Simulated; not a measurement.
# Ti$_{11}$O$_{20}$: geometry relaxation (part 1 of 3)

- system: Ti$_{11}$O$_{20}$ (slab, 31 atoms in the cell)
- method: DFT PBEsol, scalar-relativistic, plane waves, PAW, no spin polarisation

The structure derives from an entry of the Crystallography Open Database. It belongs to a series of runs on one base structure; here: (1 1 1) slab, atoms relaxed.

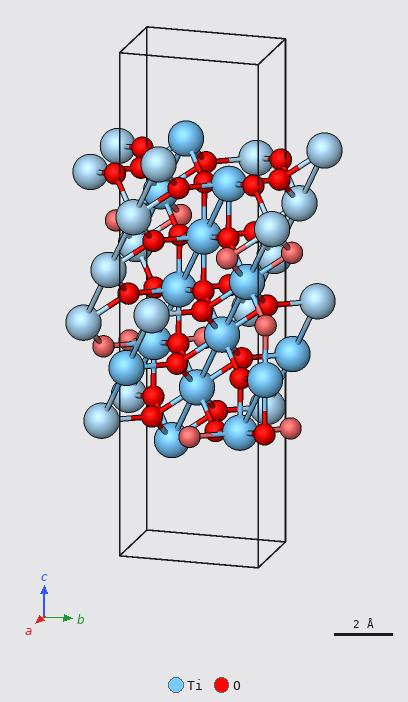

**Figure 1.** The input geometry (ball-and-stick view of the cell of the calculation, with the vacuum cut short, seen slightly off an axis; neighbours outside the cell are drawn fainter). An atom can appear more than once, as a periodic image.

Results in brief:

- outcome: converged
- electrons treated: 252
- free energy: −38468.0927 eV
- work function, top face: 3.13 eV
- work function, bottom face: 3.13 eV
- Fermi energy: 3.388 eV
- gap on the k-point mesh: none (metallic)
- final volume: 736.28 Å³
- work function (upper face): 3.13 eV
- largest force (length of the vector) at the end: 0.014 eV/Å
- hardware: 4 threads of Intel Xeon (Granite Rapids), 32 GiB of memory available, shared host
- wall time: 4 min (CPU time 15 min)
- peak memory: 2.7 GiB

The program warns: the exchange-correlation potential is rough where the density is thin.

Input:
```yaml
crystal:
  lattice:
    - [5.451352172, 0.0, 0.0]
    - [1.5845033441, 5.2159936403, 0.0]
    - [0.0, 0.0, 25.8940369728]
  atoms:
    - { symbol: Ti, position: [0.2252040765, 0.2252040765, 0.2896419746] }
    - { symbol: O, position: [0.6177252043, 0.6177252043, 0.3225522785] }
    - { symbol: Ti, position: [0.8378061148, 0.8378061148, 0.3317135797] }
    - { symbol: O, position: [0.1422448581, 0.5333673715, 0.3317135797] }
    - { symbol: O, position: [0.5333673715, 0.1422448581, 0.3317135797] }
    - { symbol: O, position: [0.0578870253, 0.0578870253, 0.3408748809] }
    - { symbol: Ti, position: [0.4504081531, 0.4504081531, 0.3737851848] }
    - { symbol: O, position: [0.8429292808, 0.8429292808, 0.4066954886] }
    - { symbol: Ti, position: [0.0630101913, 0.0630101913, 0.4158567899] }
    - { symbol: O, position: [0.3674489346, 0.758571448, 0.4158567899] }
    - { symbol: O, position: [0.758571448, 0.3674489346, 0.4158567899] }
    - { symbol: O, position: [0.2830911018, 0.2830911018, 0.4250180911] }
    - { symbol: Ti, position: [0.6756122296, 0.6756122296, 0.4579283949] }
    - { symbol: O, position: [0.0681333573, 0.0681333573, 0.4908386988] }
    - { symbol: Ti, position: [0.2882142678, 0.2882142678, 0.5] }
    - { symbol: O, position: [0.5926530111, 0.9837755246, 0.5] }
    - { symbol: O, position: [0.9837755246, 0.5926530111, 0.5] }
    - { symbol: O, position: [0.5082951784, 0.5082951784, 0.5091613012] }
    - { symbol: Ti, position: [0.9008163061, 0.9008163061, 0.5420716051] }
    - { symbol: O, position: [0.2933374338, 0.2933374338, 0.5749819089] }
    - { symbol: Ti, position: [0.5134183444, 0.5134183444, 0.5841432101] }
    - { symbol: O, position: [0.8178570877, 0.2089796011, 0.5841432101] }
    - { symbol: O, position: [0.2089796011, 0.8178570877, 0.5841432101] }
    - { symbol: O, position: [0.7334992549, 0.7334992549, 0.5933045114] }
    - { symbol: Ti, position: [0.1260203826, 0.1260203826, 0.6262148152] }
    - { symbol: O, position: [0.5185415104, 0.5185415104, 0.6591251191] }
    - { symbol: Ti, position: [0.7386224209, 0.7386224209, 0.6682864203] }
    - { symbol: O, position: [0.0430611642, 0.4341836776, 0.6682864203] }
    - { symbol: O, position: [0.4341836776, 0.0430611642, 0.6682864203] }
    - { symbol: O, position: [0.9587033314, 0.9587033314, 0.6774477215] }
    - { symbol: Ti, position: [0.3512244592, 0.3512244592, 0.7103580254] }
basis:
  ecutwfc: 420
kpoints:
  mp_grid: { grid: [5, 5, 1] }
hamiltonian:
  xc: pbesol
scf:
  occupations: { method: gaussian, width: 0.05 }
output:
  forces: true
  eigenvalues: true
  write_density: true
  write_potential: true
  elf: true
  volumetric_format: npy
relax:
  adjacent_minimum: "off"
  f_tol: 0.02
  max_steps: 60
efield:
  axis: 3
  dipole_correction: true
  ramp_width: 0.04
```

Launch command:
```bash
dft run input.yaml --threads 4 --pin off --max-ram 10240MiB --backend cpu --events-out ev --progress --plain --runs-dir out
```

Output:
```
Engine: dft, x86_64-unknown-linux-gnu
Pseudopotentials: kind: paw
Pseudopotential: Ti, paw, valence charge 12, recommended cutoff 420 eV (normal), Ti.paw
Pseudopotential: O, paw, valence charge 6, recommended cutoff 420 eV (normal), O.paw
Functional definition: PBEsol
  exchange = pbesol_x
  correlation = pbesol_c
Crystal: 31 atoms, lattice volume = 736.277 Å³
Basis set: ecut = 420 eV, 14307 PW (Γ), exchange–correlation on 80×80×360 points (8 copies of the dense FFT grid, shifted against one another)
Bands: 157, of which v1, the nominal top of the filled ones, is band 126 counted from 1 (125 counted from 0)
Symmetry: 2 space group operations
k-points: 9 of 25 (time reversal used)
Non-local potential: Ti, projectors of the file, l = 0: 3, l = 1: 2, l = 2: 3, l = 3: 1
Non-local potential: O, projectors of the file, l = 0: 2, l = 1: 2, l = 2: 1
PAW form: soft (Blöchl's): semilocal exchange-correlation on the pseudo side does not see the compensation charge
PAW frozen core: Ti, regenerated for the run's functional, and the local potential with it (the file was generated under x = pbe(κ = 0.804, μ = 0.2195149727645171), c = pbe(β = 0.06672455060314922))
PAW frozen core: O, regenerated for the run's functional, and the local potential with it (the file was generated under x = pbe(κ = 0.804, μ = 0.2195149727645171), c = pbe(β = 0.06672455060314922))
PAW one-centre angular grid: Ti, 590 points (default); XC on 64 Gauss nodes
PAW one-centre angular grid: O, 110 points (default); XC on 64 Gauss nodes
Initial density: superposition of atomic densities (neutral atoms: chi_scale 0, normalization atom), corrected by the library's trained network
Initial wavefunctions: pseudopotential atomic-orbital guess
Functional: x = pbesol(κ = 0.804, μ = 0.12345679012345678), c = pbesol(β = 0.046)
SCF iter   1: F=—  HF=-38463.835082 eV  |F-HF|=—  |Δ(HF+E_count)|=         —  Δρ=1.38e-2  dr2=2.74e0  ethr=1.77e-3  p=-0.000 e·Å  D=-7.08e-12 V/Å  ΔV_dip=0.00 eV  dr2_dipole=4.47e-7  V_vac-E_F(+/−)=3.03/3.04 eV  ⟨swp⟩=6.2  Hψ=5582  notcnv=0
efield: sawtooth ramp at fractional position 0.9800 (placed from the atoms, in the widest stretch of the axis that holds none; the zero of the levels goes with the place), width 0.0400; the density the first Hamiltonian is built on has a dipole p = -0.000 e·Å; the dipole correction subtracts the counter field D = -7.08e-12 V/Å, which shifts the + side's vacuum level by +0.00 eV against the − side's; the planar-averaged density in the ramp window peaks in size at 2.6e-5 e/Å³
preconditioner: auto → LDOS  [metal: Δε(μ)=0.027 eV  Ē_g=8.891 eV  σ=0.050 eV  W_gap=0.29  n_scr=126 (ndim 8)  ℏωp=17.5 eV  f_vac=0.509  D(μ)=14.43/eV (n_scr^D=80)  β→1.0]
SCF iter   2: F=—  HF=-38464.553198 eV  |F-HF|=—  |Δ(HF+E_count)|=   7.18e-1  Δρ=2.98e-2  dr2=5.99e0  ethr=1.09e-3  p=0.000 e·Å  D=2.16e-5 V/Å  ΔV_dip=-0.00 eV  dr2_dipole=1.58e-4  V_vac-E_F(+/−)=3.43/3.43 eV  ⟨swp⟩=2.0  Hψ=2459  notcnv=0  defer=187  recentre
SCF iter   3: F=—  HF=-38463.513683 eV  |F-HF|=—  |Δ(HF+E_count)|=    1.04e0  Δρ=4.61e-3  dr2=6.17e-1  ethr=1.09e-3  p=0.000 e·Å  D=1.85e-5 V/Å  ΔV_dip=-0.00 eV  dr2_dipole=6.37e-7  V_vac-E_F(+/−)=3.23/3.23 eV  ⟨swp⟩=2.0  Hψ=2414  notcnv=0  defer=194
SCF iter   4: F=—  HF=-38463.468464 eV  |F-HF|=—  |Δ(HF+E_count)|=   4.52e-2  Δρ=2.28e-3  dr2=8.61e-2  ethr=2.45e-4  p=0.000 e·Å  D=2.12e-5 V/Å  ΔV_dip=-0.00 eV  dr2_dipole=8.22e-6  V_vac-E_F(+/−)=3.38/3.38 eV  ⟨swp⟩=2.2  Hψ=1760  notcnv=0  defer=194
SCF iter   5: F=—  HF=-38463.465341 eV  |F-HF|=—  |Δ(HF+E_count)|=   3.12e-3  Δρ=1.28e-3  dr2=1.90e-2  ethr=3.42e-5  p=0.000 e·Å  D=1.71e-5 V/Å  ΔV_dip=-0.00 eV  dr2_dipole=5.29e-6  V_vac-E_F(+/−)=3.42/3.42 eV  ⟨swp⟩=2.1  Hψ=1991  notcnv=0  defer=191
SCF iter   6: F=—  HF=-38463.464883 eV  |F-HF|=—  |Δ(HF+E_count)|=   4.58e-4  Δρ=6.28e-4  dr2=4.12e-3  ethr=7.55e-6  p=0.000 e·Å  D=1.38e-5 V/Å  ΔV_dip=-0.00 eV  dr2_dipole=1.05e-6  V_vac-E_F(+/−)=3.45/3.45 eV  ⟨swp⟩=2.0  Hψ=1893  notcnv=0  defer=191
SCF iter   7: F=—  HF=-38463.465538 eV  |F-HF|=—  |Δ(HF+E_count)|=   6.55e-4  Δρ=3.67e-4  dr2=2.07e-3  ethr=1.63e-6  p=0.000 e·Å  D=1.12e-5 V/Å  ΔV_dip=-0.00 eV  dr2_dipole=6.15e-8  V_vac-E_F(+/−)=3.45/3.45 eV  ⟨swp⟩=2.3  Hψ=2068  notcnv=0  defer=189
SCF iter   8: F=—  HF=-38463.465833 eV  |F-HF|=—  |Δ(HF+E_count)|=   2.96e-4  Δρ=3.36e-4  dr2=1.55e-3  ethr=8.21e-7  p=0.000 e·Å  D=6.25e-6 V/Å  ΔV_dip=-0.00 eV  dr2_dipole=9.95e-8  V_vac-E_F(+/−)=3.45/3.45 eV  ⟨swp⟩=2.0  Hψ=1730  notcnv=0  defer=189
SCF iter   9: F=—  HF=-38463.465733 eV  |F-HF|=—  |Δ(HF+E_count)|=   1.01e-4  Δρ=1.95e-4  dr2=5.96e-4  ethr=6.14e-7  p=0.000 e·Å  D=4.26e-6 V/Å  ΔV_dip=-0.00 eV  dr2_dipole=4.35e-7  V_vac-E_F(+/−)=3.46/3.46 eV  ⟨swp⟩=2.0  Hψ=1633  notcnv=0  defer=189
SCF iter  10: F=—  HF=-38463.465766 eV  |F-HF|=—  |Δ(HF+E_count)|=   3.30e-5  Δρ=1.12e-4  dr2=1.63e-4  ethr=2.37e-7  p=0.000 e·Å  D=3.00e-6 V/Å  ΔV_dip=-0.00 eV  dr2_dipole=8.10e-8  V_vac-E_F(+/−)=3.46/3.46 eV  ⟨swp⟩=2.0  Hψ=1362  notcnv=0  defer=189
SCF iter  11: F=—  HF=-38463.465785 eV  |F-HF|=—  |Δ(HF+E_count)|=   1.95e-5  Δρ=3.86e-5  dr2=1.60e-5  ethr=6.46e-8  p=0.000 e·Å  D=1.13e-6 V/Å  ΔV_dip=-0.00 eV  dr2_dipole=1.14e-8  V_vac-E_F(+/−)=3.46/3.46 eV  ⟨swp⟩=2.0  Hψ=1746  notcnv=0  defer=189
SCF iter  12: F=-38463.465787 eV  HF=-38463.465788 eV  |F-HF|=8.11e-7  |Δ(HF+E_count)|=   2.80e-6  Δρ=1.68e-5  dr2=2.91e-6  ethr=3.97e-9  p=0.000 e·Å  D=8.46e-7 V/Å  ΔV_dip=-0.00 eV  dr2_dipole=2.24e-8  V_vac-E_F(+/−)=3.46/3.46 eV  ⟨swp⟩=19.3  Hψ=14109  notcnv=0
SCF 1 converged in 12 iterations: F = -38463.465787 eV  dr2 = 2.91e-6
  greatest PAW one-centre occupation: 0.999 electrons in one spin orbital (limit 2), on the Ti atom at site 14 (counted from 0), in its partial waves of l = 0
relax step   1: F+E_penalty+E_count = -38463.46578707 eV  Δ(F+E_penalty+E_count) = +0.000e0 eV  max|allowed force component| = 4.746e0 eV/Å  Δτ_max = 0.0000 Å  (12 SCF iters, dr2 threshold 1.00e-5 eV, accepted)
Initial density: handed on by an earlier stage of this run
Initial wavefunctions: those handed on with the density
iter 1 solved again at ethr=3.42e-4 eV; its pass at ethr=3.10e-3 eV (dr2=8.61e-1 eV) is discarded
SCF iter   1: F=—  HF=-38466.018971 eV  |F-HF|=—  |Δ(HF+E_count)|=         —  Δρ=1.43e-2  dr2=9.01e-1  ethr=3.42e-4  p=0.000 e·Å  D=8.46e-7 V/Å  ΔV_dip=-0.00 eV  dr2_dipole=1.05e-8  V_vac-E_F(+/−)=3.32/3.32 eV  ⟨swp⟩=1.2  Hψ=5021  notcnv=0  defer=145
efield: sawtooth ramp at fractional position 0.9800 (handed on by an earlier solve), width 0.0400; the density the first Hamiltonian is built on has a dipole p = 0.000 e·Å; the dipole correction subtracts the counter field D = 8.46e-7 V/Å, which shifts the + side's vacuum level by -0.00 eV against the − side's; the planar-averaged density in the ramp window peaks in size at 4.2e-6 e/Å³
preconditioner: auto → LDOS  [metal: Δε(μ)=0.034 eV  Ē_g=9.292 eV  σ=0.050 eV  W_gap=0.36  n_scr=126 (ndim 8)  ℏωp=17.5 eV  f_vac=0.518  D(μ)=13.61/eV (n_scr^D=76)  β→1.0]
SCF iter   2: F=—  HF=-38466.034774 eV  |F-HF|=—  |Δ(HF+E_count)|=   1.58e-2  Δρ=9.82e-3  dr2=7.51e-1  ethr=3.42e-4  p=-0.000 e·Å  D=-1.08e-5 V/Å  ΔV_dip=0.00 eV  dr2_dipole=2.59e-7  V_vac-E_F(+/−)=3.45/3.45 eV  ⟨swp⟩=3.7  Hψ=2530  notcnv=0  defer=145
SCF iter   3: F=—  HF=-38465.899888 eV  |F-HF|=—  |Δ(HF+E_count)|=   1.35e-1  Δρ=3.36e-3  dr2=2.08e-1  ethr=2.98e-4  p=0.000 e·Å  D=8.14e-6 V/Å  ΔV_dip=-0.00 eV  dr2_dipole=1.33e-8  V_vac-E_F(+/−)=3.39/3.39 eV  ⟨swp⟩=2.6  Hψ=2340  notcnv=0  defer=157
SCF iter   4: F=—  HF=-38465.899802 eV  |F-HF|=—  |Δ(HF+E_count)|=   8.58e-5  Δρ=2.69e-3  dr2=8.80e-2  ethr=8.27e-5  p=0.000 e·Å  D=1.34e-6 V/Å  ΔV_dip=-0.00 eV  dr2_dipole=2.64e-6  V_vac-E_F(+/−)=3.42/3.42 eV  ⟨swp⟩=2.2  Hψ=2105  notcnv=0  defer=180
SCF iter   5: F=—  HF=-38465.899355 eV  |F-HF|=—  |Δ(HF+E_count)|=   4.47e-4  Δρ=1.91e-3  dr2=3.96e-2  ethr=3.49e-5  p=-0.000 e·Å  D=-1.77e-6 V/Å  ΔV_dip=0.00 eV  dr2_dipole=1.28e-7  V_vac-E_F(+/−)=3.42/3.42 eV  ⟨swp⟩=2.0  Hψ=1982  notcnv=0  defer=183
SCF iter   6: F=—  HF=-38465.896151 eV  |F-HF|=—  |Δ(HF+E_count)|=   3.20e-3  Δρ=6.09e-4  dr2=4.20e-3  ethr=1.57e-5  p=0.000 e·Å  D=2.16e-7 V/Å  ΔV_dip=-0.00 eV  dr2_dipole=7.95e-9  V_vac-E_F(+/−)=3.42/3.42 eV  ⟨swp⟩=2.0  Hψ=1854  notcnv=0  defer=183
SCF iter   7: F=—  HF=-38465.896263 eV  |F-HF|=—  |Δ(HF+E_count)|=   1.12e-4  Δρ=3.21e-4  dr2=1.33e-3  ethr=1.67e-6  p=0.000 e·Å  D=2.23e-7 V/Å  ΔV_dip=-0.00 eV  dr2_dipole=1.90e-8  V_vac-E_F(+/−)=3.41/3.41 eV  ⟨swp⟩=2.4  Hψ=2016  notcnv=0  defer=182
SCF iter   8: F=—  HF=-38465.896461 eV  |F-HF|=—  |Δ(HF+E_count)|=   1.98e-4  Δρ=1.90e-4  dr2=5.11e-4  ethr=5.26e-7  p=0.000 e·Å  D=1.82e-7 V/Å  ΔV_dip=-0.00 eV  dr2_dipole=1.18e-8  V_vac-E_F(+/−)=3.41/3.41 eV  ⟨swp⟩=2.0  Hψ=1476  notcnv=0  defer=182
SCF iter   9: F=—  HF=-38465.896455 eV  |F-HF|=—  |Δ(HF+E_count)|=   6.06e-6  Δρ=8.73e-5  dr2=1.02e-4  ethr=2.03e-7  p=0.000 e·Å  D=6.11e-7 V/Å  ΔV_dip=-0.00 eV  dr2_dipole=7.63e-9  V_vac-E_F(+/−)=3.40/3.40 eV  ⟨swp⟩=2.0  Hψ=1594  notcnv=0  defer=182
SCF iter  10: F=-38465.896455 eV  HF=-38465.896455 eV  |F-HF|=3.37e-7  |Δ(HF+E_count)|=   2.79e-7  Δρ=3.10e-5  dr2=1.14e-5  ethr=3.97e-8  p=0.000 e·Å  D=7.18e-7 V/Å  ΔV_dip=-0.00 eV  dr2_dipole=4.85e-10  V_vac-E_F(+/−)=3.40/3.40 eV  ⟨swp⟩=18.9  Hψ=13857  notcnv=0
SCF 2 converged in 10 iterations: F = -38465.896455 eV  dr2 = 1.14e-5
relax step   2: F+E_penalty+E_count = -38465.89645472 eV  Δ(F+E_penalty+E_count) = -2.431e0 eV  max|allowed force component| = 3.721e0 eV/Å  Δτ_max = 0.1989 Å  (10 SCF iters, dr2 threshold 1.00e-4 eV, accepted)
[... from here on the SCF iterations and repeated set-up lines of each step are left out, up to the last step ...]
SCF 3 converged in 8 iterations: F = -38467.695902 eV  dr2 = 3.70e-5
relax step   3: F+E_penalty+E_count = -38467.69590182 eV  Δ(F+E_penalty+E_count) = -1.799e0 eV  max|allowed force component| = 1.390e0 eV/Å  Δτ_max = 0.1975 Å  (8 SCF iters, dr2 threshold 1.00e-4 eV, accepted)
SCF 4 converged in 8 iterations: F = -38467.936585 eV  dr2 = 9.04e-5
relax step   4: F+E_penalty+E_count = -38467.93658458 eV  Δ(F+E_penalty+E_count) = -2.407e-1 eV  max|allowed force component| = 1.023e0 eV/Å  Δτ_max = 0.2000 Å  (8 SCF iters, dr2 threshold 1.00e-4 eV, accepted)
SCF 5 converged in 8 iterations: F = -38468.060199 eV  dr2 = 3.65e-5
relax step   5: F+E_penalty+E_count = -38468.06019900 eV  Δ(F+E_penalty+E_count) = -1.236e-1 eV  max|allowed force component| = 2.611e-1 eV/Å  Δτ_max = 0.0782 Å  (8 SCF iters, dr2 threshold 1.00e-4 eV, accepted)
SCF 6 converged in 8 iterations: F = -38468.081420 eV  dr2 = 1.41e-6
relax step   6: F+E_penalty+E_count = -38468.08142001 eV  Δ(F+E_penalty+E_count) = -2.122e-2 eV  max|allowed force component| = 1.136e-1 eV/Å  Δτ_max = 0.0147 Å  (8 SCF iters, dr2 threshold 4.44e-6 eV, accepted)
SCF 7 converged in 9 iterations: F = -38468.086736 eV  dr2 = 2.35e-7
relax step   7: F+E_penalty+E_count = -38468.08673634 eV  Δ(F+E_penalty+E_count) = -5.316e-3 eV  max|allowed force component| = 1.103e-1 eV/Å  Δτ_max = 0.0296 Å  (9 SCF iters, dr2 threshold 8.40e-7 eV, accepted)
SCF 8 converged in 7 iterations: F = -38468.090534 eV  dr2 = 1.73e-6
relax step   8: F+E_penalty+E_count = -38468.09053400 eV  Δ(F+E_penalty+E_count) = -3.798e-3 eV  max|allowed force component| = 4.911e-2 eV/Å  Δτ_max = 0.0260 Å  (7 SCF iters, dr2 threshold 2.30e-6 eV, accepted)
SCF 9 converged in 8 iterations: F = -38468.092519 eV  dr2 = 4.06e-7
relax step   9: F+E_penalty+E_count = -38468.09251872 eV  Δ(F+E_penalty+E_count) = -1.985e-3 eV  max|allowed force component| = 2.648e-2 eV/Å  Δτ_max = 0.0139 Å  (8 SCF iters, dr2 threshold 4.79e-7 eV, accepted)
SCF iter   1: F=—  HF=-38468.092937 eV  |F-HF|=—  |Δ(HF+E_count)|=         —  Δρ=4.18e-4  dr2=1.13e-3  ethr=1.21e-5  p=-0.000 e·Å  D=-3.25e-8 V/Å  ΔV_dip=0.00 eV  dr2_dipole=1.05e-10  V_vac-E_F(+/−)=3.13/3.13 eV  ⟨swp⟩=2.0  Hψ=2266  notcnv=0  defer=69
efield: sawtooth ramp at fractional position 0.9800 (handed on by an earlier solve), width 0.0400; the density the first Hamiltonian is built on has a dipole p = -0.000 e·Å; the dipole correction subtracts the counter field D = -3.25e-8 V/Å, which shifts the + side's vacuum level by +0.00 eV against the − side's; the planar-averaged density in the ramp window peaks in size at 3.7e-6 e/Å³
preconditioner: auto → LDOS  [metal: Δε(μ)=0.031 eV  Ē_g=9.573 eV  σ=0.050 eV  W_gap=0.33  n_scr=126 (ndim 8)  ℏωp=17.5 eV  f_vac=0.525  D(μ)=8.75/eV (n_scr^D=46)  β→1.0]
SCF iter   2: F=—  HF=-38468.092811 eV  |F-HF|=—  |Δ(HF+E_count)|=   1.26e-4  Δρ=2.59e-4  dr2=4.27e-4  ethr=4.47e-7  p=-0.000 e·Å  D=-5.71e-7 V/Å  ΔV_dip=0.00 eV  dr2_dipole=2.96e-11  V_vac-E_F(+/−)=3.13/3.13 eV  ⟨swp⟩=2.0  Hψ=2661  notcnv=0  defer=97
SCF iter   3: F=—  HF=-38468.092707 eV  |F-HF|=—  |Δ(HF+E_count)|=   1.04e-4  Δρ=1.30e-4  dr2=1.19e-4  ethr=1.69e-7  p=-0.000 e·Å  D=-2.42e-7 V/Å  ΔV_dip=0.00 eV  dr2_dipole=1.15e-13  V_vac-E_F(+/−)=3.13/3.13 eV  ⟨swp⟩=2.0  Hψ=2251  notcnv=0  defer=97
SCF iter   4: F=—  HF=-38468.092683 eV  |F-HF|=—  |Δ(HF+E_count)|=   2.38e-5  Δρ=4.25e-5  dr2=1.47e-5  ethr=4.71e-8  p=0.000 e·Å  D=1.03e-7 V/Å  ΔV_dip=-0.00 eV  dr2_dipole=6.10e-11  V_vac-E_F(+/−)=3.13/3.13 eV  ⟨swp⟩=2.0  Hψ=1869  notcnv=0  defer=97
SCF iter   5: F=—  HF=-38468.092727 eV  |F-HF|=—  |Δ(HF+E_count)|=   4.42e-5  Δρ=1.27e-5  dr2=1.38e-6  ethr=5.85e-9  p=0.000 e·Å  D=8.03e-9 V/Å  ΔV_dip=-0.00 eV  dr2_dipole=4.28e-13  V_vac-E_F(+/−)=3.13/3.13 eV  ⟨swp⟩=2.0  Hψ=2247  notcnv=0  defer=97
SCF iter   6: F=—  HF=-38468.092728 eV  |F-HF|=—  |Δ(HF+E_count)|=   2.01e-7  Δρ=6.33e-6  dr2=3.67e-7  ethr=5.49e-10  p=0.000 e·Å  D=8.46e-9 V/Å  ΔV_dip=-0.00 eV  dr2_dipole=2.87e-15  V_vac-E_F(+/−)=3.13/3.13 eV  ⟨swp⟩=2.2  Hψ=1813  notcnv=0  defer=97
SCF iter   7: F=—  HF=-38468.092728 eV  |F-HF|=—  |Δ(HF+E_count)|=   1.67e-7  Δρ=3.35e-6  dr2=1.26e-7  ethr=3.97e-11  p=0.000 e·Å  D=4.90e-8 V/Å  ΔV_dip=-0.00 eV  dr2_dipole=2.46e-14  V_vac-E_F(+/−)=3.13/3.13 eV  ⟨swp⟩=15.2  Hψ=10624  notcnv=0
SCF iter   8: F=-38468.092728 eV  HF=-38468.092728 eV  |F-HF|=2.32e-8  |Δ(HF+E_count)|=   2.44e-8  Δρ=1.77e-6  dr2=3.59e-8  ethr=3.97e-11  p=0.000 e·Å  D=7.27e-8 V/Å  ΔV_dip=-0.00 eV  dr2_dipole=1.12e-15  V_vac-E_F(+/−)=3.13/3.13 eV  ⟨swp⟩=9.3  Hψ=8436  notcnv=0
SCF 10 converged in 8 iterations: F = -38468.092728 eV  dr2 = 3.59e-8
relax step  10: F+E_penalty+E_count = -38468.09272768 eV  Δ(F+E_penalty+E_count) = -2.090e-4 eV  max|allowed force component| = 1.093e-2 eV/Å  Δτ_max = 0.0048 Å  (8 SCF iters, accepted)
```

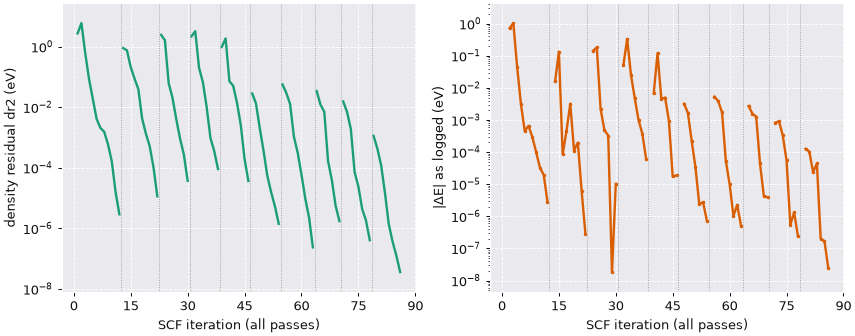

**Figure 2.** Convergence of the self-consistent field: density residual dr2 and size of the energy change against the SCF iteration. The dotted lines part the SCF passes of the relaxation: geometry steps, rejected trials and re-solves on a re-selected basis. The 10 passes take 7 to 12 iterations each, 86 in all.
